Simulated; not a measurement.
# H₇NSiSn: single points with varied inputs, part 2 of 2

Gaussian basis; the settings change from run to run. The steps go on from the part before.

### 7 BLYP/def2-mTZVPP

Set apart from the defaults: a grid of angular degree 47.

in.yaml

```yaml
crystal:
  periodic: [false, false, false]
  atoms:
    - {symbol: Si, position_ang: [-1.208471, 0.774653, -0.792531]}
    - {symbol: N, position_ang: [-0.422280, -0.580557, -0.100525]}
    - {symbol: Sn, position_ang: [1.386856, -0.599805, 0.810020]}
    - {symbol: H, position_ang: [-1.700813, 0.504088, -2.173370]}
    - {symbol: H, position_ang: [-0.199831, 1.869009, -0.842913]}
    - {symbol: H, position_ang: [-2.380254, 1.261492, -0.006824]}
    - {symbol: H, position_ang: [-0.943238, -1.440005, -0.012365]}
    - {symbol: H, position_ang: [1.740341, -2.242947, 1.098003]}
    - {symbol: H, position_ang: [1.307573, 0.275813, 2.276008]}
    - {symbol: H, position_ang: [2.503417, 0.127059, -0.252703]}
basis:
  gaussian: {orbitals: def2-mTZVPP, final_grid: {core_spheres: 20, valence_spheres: 16, degree: 47}}
hamiltonian: {xc: {name: BLYP}}
output: {forces: true}
```

On the command line:

```sh
$ dft run in.yaml --threads 2 --pin off --events-out ev --progress --plain --max-ram 4352MiB
```

The log of the run, cut to the lines that bear on the results:

```text
Functional definition: BLYP
  name "BLYP"
  cite "Becke, Phys. Rev. A 38, 3098 (1988) doi:10.1103/PhysRevA.38.3098"
  cite "Lee, Yang & Parr, Phys. Rev. B 37, 785 (1988) doi:10.1103/PhysRevB.37.785"
[...]
1181 factors; their error is unknown
[...]
mean field -15311.12523294 eV, -562.6734740571 hartree, gradient 6.8e-5 eV, S^2 0.000000; 0 other end points of the search recorded, 0 dependent functions left out
[...]
reference -15311.12566512 eV, -562.6734899395 hartree; 25, 25 occupied and 97, 97 virtual orbitals, 1181 factors
Total energy: -15311.12566512 eV, -562.6734899395 hartree
Atom 0 at    -1.208471     0.774653    -0.792531 Å, force    -0.285059     0.484143    -0.246858 eV/Å
Atom 1 at    -0.422280    -0.580557    -0.100525 Å, force    -0.289833    -0.148964    -0.183850 eV/Å
Atom 2 at     1.386856    -0.599805     0.810020 Å, force     0.575412    -0.045367     0.303377 eV/Å
Atom 3 at    -1.700813     0.504088    -2.173370 Å, force    -0.028055    -0.005575    -0.062602 eV/Å
Atom 4 at    -0.199831     1.869009    -0.842913 Å, force     0.010983     0.039486    -0.011726 eV/Å
Atom 5 at    -2.380254     1.261492    -0.006824 Å, force    -0.059866     0.030355     0.022695 eV/Å
Atom 6 at    -0.943238    -1.440005    -0.012365 Å, force    -0.184154    -0.346528     0.043194 eV/Å
Atom 7 at     1.740341    -2.242947     1.098003 Å, force     0.064709    -0.241627     0.048520 eV/Å
Atom 8 at     1.307573     0.275813     2.276008 Å, force     0.014372     0.130748     0.234285 eV/Å
Atom 9 at     2.503417     0.127059    -0.252703 Å, force     0.181492     0.103330    -0.147034 eV/Å
Dipole moment:     0.086161    -0.204887     0.117580 e Å
```

Run time: 4.1 s. Hardware: 2 threads of Arm Neoverse V1, shared host; peak memory 0.44 GiB.

Largest force 0.652 eV/Å, dipole 1.21 D.

### 8 B3LYP/def2-TZVPP

in.yaml, as its differences from that of step 7:

```diff
@@ -14,4 +14,4 @@
 basis:
-  gaussian: {orbitals: def2-mTZVPP, final_grid: {core_spheres: 20, valence_spheres: 16, degree: 47}}
-hamiltonian: {xc: {name: BLYP}}
+  gaussian: {orbitals: def2-TZVPP}
+hamiltonian: {xc: {name: B3LYP}}
 output: {forces: true}
```

Same command.

The log of the run, cut to the lines that bear on the results:

```text
Functional definition: B3LYP
  name "B3LYP"
  cite "Stephens, Devlin, Chabalowski & Frisch, J. Phys. Chem. 98, 11623 (1994) doi:10.1021/j100096a001"
  cite "Becke, Phys. Rev. A 38, 3098 (1988) doi:10.1103/PhysRevA.38.3098"
  cite "Lee, Yang & Parr, Phys. Rev. B 37, 785 (1988) doi:10.1103/PhysRevB.37.785"
  cite "Vosko, Wilk & Nusair, Can. J. Phys. 58, 1200 (1980) doi:10.1139/p80-159"
[...]
1291 factors; their error is unknown
[...]
mean field -15316.95527904 eV, -562.8877242997 hartree, gradient 2.7e-5 eV, S^2 0.000000; 0 other end points of the search recorded, 0 dependent functions left out
[...]
reference -15316.95558987 eV, -562.8877357223 hartree; 25, 25 occupied and 196, 196 virtual orbitals, 1291 factors
Total energy: -15316.95558987 eV, -562.8877357223 hartree
Atom 0 at    -1.208471     0.774653    -0.792531 Å, force    -0.124250     0.175136    -0.110046 eV/Å
Atom 1 at    -0.422280    -0.580557    -0.100525 Å, force    -0.214050    -0.051181    -0.086688 eV/Å
Atom 2 at     1.386856    -0.599805     0.810020 Å, force     0.245224    -0.043684     0.127542 eV/Å
Atom 3 at    -1.700813     0.504088    -2.173370 Å, force     0.024464     0.022713     0.079925 eV/Å
Atom 4 at    -0.199831     1.869009    -0.842913 Å, force    -0.074870    -0.061717    -0.002494 eV/Å
Atom 5 at    -2.380254     1.261492    -0.006824 Å, force     0.065067    -0.023489    -0.050795 eV/Å
Atom 6 at    -0.943238    -1.440005    -0.012365 Å, force     0.005727    -0.015349     0.001993 eV/Å
Atom 7 at     1.740341    -2.242947     1.098003 Å, force     0.018554    -0.062095     0.013877 eV/Å
Atom 8 at     1.307573     0.275813     2.276008 Å, force     0.004158     0.034896     0.063355 eV/Å
Atom 9 at     2.503417     0.127059    -0.252703 Å, force     0.049976     0.024771    -0.036669 eV/Å
Dipole moment:     0.098513    -0.225784     0.128432 e Å
```

It took 7 s on 2 threads of Arm Neoverse V1, shared host; peak memory 0.56 GiB.

Largest force 0.280 eV/Å, dipole 1.33 D.

### 9 PBE/x2c-TZVPPall

in.yaml, as its differences from that of step 8:

```diff
@@ -14,4 +14,4 @@
 basis:
-  gaussian: {orbitals: def2-TZVPP}
-hamiltonian: {xc: {name: B3LYP}}
+  gaussian: {orbitals: x2c-TZVPPall}
+hamiltonian: {xc: {name: PBE}}
 output: {forces: true}
```

Launched as before.

The log of the run, cut to the lines that bear on the results:

```text
Functional definition: PBE
  name "PBE"
  cite "Perdew, Burke & Ernzerhof, Phys. Rev. Lett. 77, 3865 (1996) doi:10.1103/PhysRevLett.77.3865"
  parent pbe
[...]
1438 factors; their error is unknown
[...]
mean field -177557.33165865 eV, -6525.1115857732 hartree, gradient 6.1e-5 eV, S^2 0.000000; 0 other end points of the search recorded, 0 dependent functions left out
[...]
reference -177557.33170354 eV, -6525.1115874231 hartree; 39, 39 occupied and 192, 192 virtual orbitals, 1438 factors
Total energy: -177557.33170354 eV, -6525.1115874231 hartree
Relativity: scalar
Atom 0 at    -1.208471     0.774653    -0.792531 Å, force    -0.112395     0.161202    -0.077717 eV/Å
Atom 1 at    -0.422280    -0.580557    -0.100525 Å, force    -0.050163     0.003297    -0.099537 eV/Å
Atom 2 at     1.386856    -0.599805     0.810020 Å, force     0.247509    -0.018227     0.133318 eV/Å
Atom 3 at    -1.700813     0.504088    -2.173370 Å, force    -0.052947    -0.019902    -0.143729 eV/Å
Atom 4 at    -0.199831     1.869009    -0.842913 Å, force     0.090639     0.104801    -0.008810 eV/Å
Atom 5 at    -2.380254     1.261492    -0.006824 Å, force    -0.124809     0.063965     0.071680 eV/Å
Atom 6 at    -0.943238    -1.440005    -0.012365 Å, force    -0.162547    -0.297271     0.038537 eV/Å
Atom 7 at     1.740341    -2.242947     1.098003 Å, force     0.037483    -0.198191     0.032042 eV/Å
Atom 8 at     1.307573     0.275813     2.276008 Å, force    -0.006985     0.110515     0.187399 eV/Å
Atom 9 at     2.503417     0.127059    -0.252703 Å, force     0.134215     0.089810    -0.133183 eV/Å
Dipole moment:     0.094621    -0.228262     0.122969 e Å
```

Wall time 5.5 s (2 threads of Arm Neoverse V1, shared host); peak memory 0.44 GiB.

Largest force 0.341 eV/Å, dipole 1.33 D.

### 10 wPBEh/def2-mTZVP

This run has charge +1, multiplicity 2, atoms shaken by 0.08 Å.

in.yaml

```yaml
crystal:
  periodic: [false, false, false]
  atoms:
    - {symbol: Si, position_ang: [-1.241335, 0.717438, -0.750819]}
    - {symbol: N, position_ang: [-0.322221, -0.472015, 0.035366]}
    - {symbol: Sn, position_ang: [1.429187, -0.602668, 0.860080]}
    - {symbol: H, position_ang: [-1.796764, 0.407769, -2.242095]}
    - {symbol: H, position_ang: [-0.156810, 2.011122, -0.664967]}
    - {symbol: H, position_ang: [-2.441255, 1.236447, -0.005951]}
    - {symbol: H, position_ang: [-0.928324, -1.354317, 0.045015]}
    - {symbol: H, position_ang: [1.740138, -2.131336, 1.001939]}
    - {symbol: H, position_ang: [1.259374, 0.305324, 2.274740]}
    - {symbol: H, position_ang: [2.384655, 0.152654, -0.325213]}
basis:
  gaussian: {orbitals: def2-mTZVP}
total_charge: 1
magnetization: {spin_polarized: true, initial_magnetization: 1}
hamiltonian: {xc: {name: wPBEh}}
output: {forces: true}
```

The command is unchanged.

The log of the run, cut to the lines that bear on the results:

```text
Functional definition: wPBEh
  name "wPBEh"
  cite "Heyd, Scuseria & Ernzerhof, J. Chem. Phys. 118, 8207 (2003) doi:10.1063/1.1564060"
  cite "Krukau, Vydrov, Izmaylov & Scuseria, J. Chem. Phys. 125, 224106 (2006) doi:10.1063/1.2404663"
  cite "Heyd & Scuseria, J. Chem. Phys. 120, 7274 (2004) doi:10.1063/1.1668634"
  cite "Ernzerhof & Perdew, J. Chem. Phys. 109, 3313 (1998) doi:10.1063/1.476928"
  cite "Perdew, Burke & Ernzerhof, Phys. Rev. Lett. 77, 3865 (1996) doi:10.1103/PhysRevLett.77.3865"
  parent pbe
[...]
1023 factors; integrals over basis functions are off by at most 1.1e-3 eV
129 factors; integrals over basis functions are off by at most 4.1e-7 eV
[...]
mean field -15298.75086020 eV, -562.2187242467 hartree, gradient 8.7e-5 eV, S^2 0.760147; 0 other end points of the search recorded, 0 dependent functions left out
[...]
Atom 0 at    -1.241335     0.717438    -0.750819 Å, force     0.381385     5.055696    -2.334320 eV/Å
Atom 1 at    -0.322221    -0.472015     0.035366 Å, force    -4.470104    -3.204955    -0.826640 eV/Å
Atom 2 at     1.429187    -0.602668     0.860080 Å, force     3.237085     1.971591     1.008239 eV/Å
Atom 3 at    -1.796764     0.407769    -2.242095 Å, force     0.818296    -0.123489     1.652417 eV/Å
Atom 4 at    -0.156810     2.011122    -0.664967 Å, force    -1.623888    -1.881168    -0.439091 eV/Å
Atom 5 at    -2.441255     1.236447    -0.005951 Å, force     0.096810    -0.626097     0.224401 eV/Å
Atom 6 at    -0.928324    -1.354317     0.045015 Å, force     1.258791     0.894402     0.186845 eV/Å
Atom 7 at     1.740138    -2.131336     1.001939 Å, force     0.331052    -2.451427     0.344436 eV/Å
Atom 8 at     1.259374     0.305324     2.274740 Å, force    -0.062020     0.177250     0.177800 eV/Å
Atom 9 at     2.384655     0.152654    -0.325213 Å, force     0.032594     0.188198     0.005912 eV/Å
Dipole moment:    -0.715609    -0.149924    -0.238858 e Å
```

Wall time 5.5 s (2 threads of Arm Neoverse V1, shared host); peak memory 0.44 GiB.

Largest force 5.582 eV/Å, ⟨S²⟩ 0.760.

### 11 All runs side by side

| level | charge | multiplicity | geometry | functions | energy (eV) | time |
| --- | --- | --- | --- | --- | --- | --- |
| r2SCAN/def2-TZVP | 0 | 1 | relaxed | 160 | -15314.599 | 2.3 s |
| SPW92/def2-SVP | 0 | 1 | shaken | 93 | -15267.600 | 0.85 s |
| revPBE/def2-TZVPD | 0 | 1 | relaxed | 199 | -15313.026 | 4.3 s |
| wB97X/def2-TZVPP | 0 | 1 | shaken | 221 | -15330.138 | 3.5 s |
| wB97X-V/ANO-RCC-VTZP | 0 | 1 | scaled | 230 | -177560.454 | 52 s |
| BLYP/def2-mTZVPP | 0 | 1 | relaxed | 122 | -15311.126 | 4.1 s |
| B3LYP/def2-TZVPP | 0 | 1 | relaxed | 221 | -15316.956 | 7 s |
| PBE/x2c-TZVPPall | 0 | 1 | relaxed | 231 | -177557.332 | 5.5 s |
| wPBEh/def2-mTZVP | 1 | 2 | shaken | 98 | -15298.751 | 5.5 s |

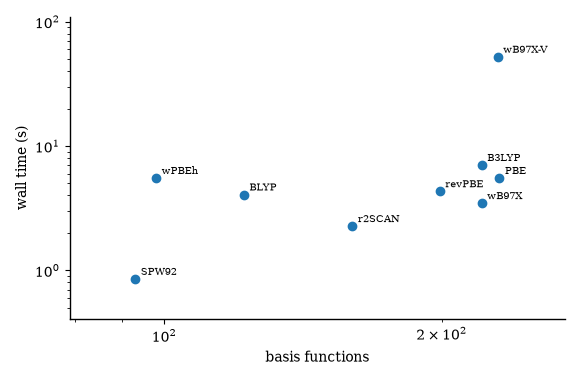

Wall time against the number of basis functions (shared host).

### 12 Outcome

The summary covers parts 1 to 2.

| quantity | value |
| --- | --- |
| runs | 9 |
| quickest | SPW92/def2-SVP, 0.85 s |
| slowest | wB97X-V/ANO-RCC-VTZP, 52 s |
| spread of total energies, same state and geometry | 162246.2 eV |
| dipole, same state and geometry | 1.21 to 1.39 D |

What this shows: wB97X-V/ANO-RCC-VTZP took 61 times as long as SPW92/def2-SVP. The jobs differ in tasks and options as well as level. Total energies at one charge and spin differ by 162246 eV between levels, so only differences within one level mean anything. Some of these runs are scalar-relativistic and others not, which shifts the totals of all-electron atoms past neon by eV; core potentials, where a basis has them, take the core out of the total altogether. At the PBE0-D4/def2-TZVP geometry and in the same state, runs without warnings or point charges leave forces up to 0.65 eV/Å (BLYP/def2-mTZVPP), against 4.8 eV/Å where the atoms were moved. At that geometry and state the dipole changes by 15 % between the lowest and highest value.
